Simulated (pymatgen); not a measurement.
# Two forms of Cd₂H₂SO₆ told apart by their powder lines

Cd₂H₂SO₆ is shown here in two structures: monoclinic C2/c with a = 11.570 Å, b = 7.724 Å, c = 6.471 Å and β = 116.9°, and monoclinic P2₁/c with a = 6.950 Å, b = 7.519 Å, c = 11.417 Å and β = 119.8°; both cells were computed by DFT. Both are simulations from the crystal structure: Mo Kα₁ radiation (0.7093 Å), from 1° to 12°, kinematic theory, the atoms at rest. Lines under 0.5 % of the strongest are left out.

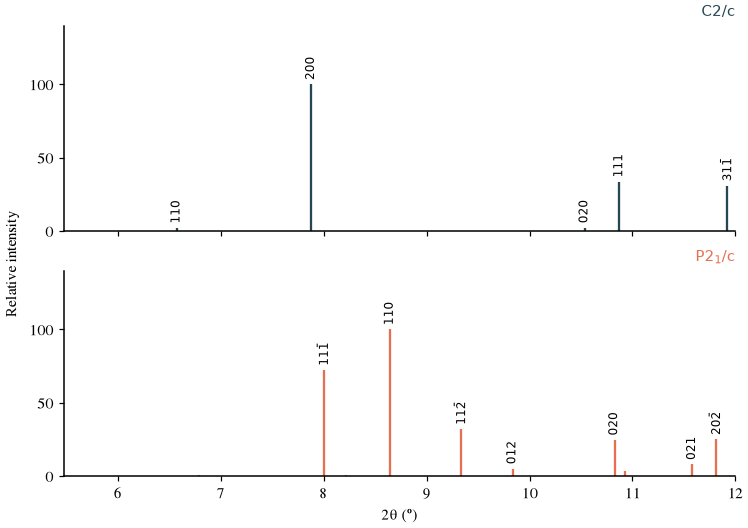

A line at 8.65° (100 %) points to P2₁/c: C2/c has none within 0.6° of it. Both take about 11.7 Å³ an atom, so the density would hardly tell them apart. The simulation doesn't tell which of the two is stable.

Wall times of the underlying runs (pymatgen, X-ray powder pattern, Cd2H2SO6): 2 runs, 1.5 s each, on 1 thread of Arm Neoverse V1, shared host.
